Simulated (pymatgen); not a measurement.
# TbCuGe: neutron powder diffraction

TbCuGe, hexagonal, space group P6₃mc (No. 186), a = 4.220 Å and c = 7.389 Å (computed by DFT). This is a computed pattern, not a measured one: kinematic neutron intensities for neutrons of 2.41 Å from 5° to 150°, with B factors of 0.2 to 0.3 Å², nuclear scattering alone. Lines under 1 % of the strongest are left out.

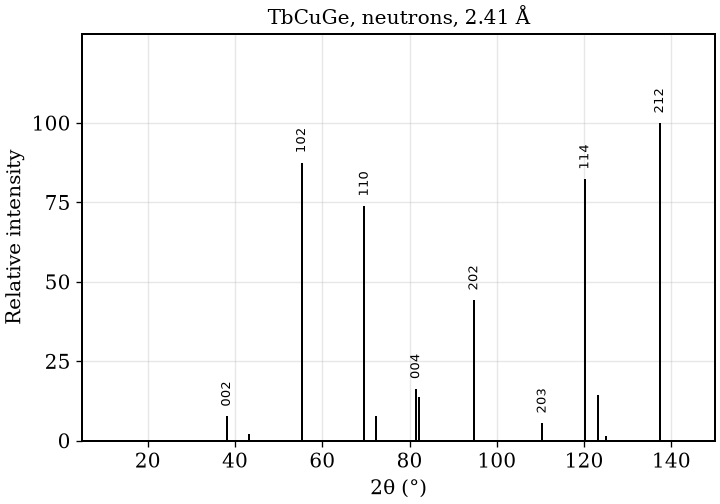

The highest line, (212), stands at 2θ = 137.31° (d = 1.294 Å). The next strongest, (102) at 55.27°, reaches 88 % of it. Five lines reach a fifth of the strongest: (102), (110), (202), (114) and (212). The first line, (002) at 38.07°, comes from the widest-spaced planes that reflect noticeably, 3.694 Å apart. (212) gathers 24 equivalent planes, which helps it to its height in a powder.

The nine strongest lines:

```
2θ (°)  d (Å)  hkl  planes  relative intensity
 55.27  2.598  102      12                  88
 69.66  2.110  110       6                  74
 72.32  2.042  103      12                   8
 81.44  1.847  004       2                  16
 82.25  1.832  112      12                  14
 94.74  1.638  202      12                  44
120.23  1.390  114      12                  82
123.19  1.370  105      12                  14
137.31  1.294  212      24                 100
```

The run (pymatgen, neutron powder pattern, TbCuGe) took 1.5 s on 1 thread of Arm Neoverse V1, shared host.
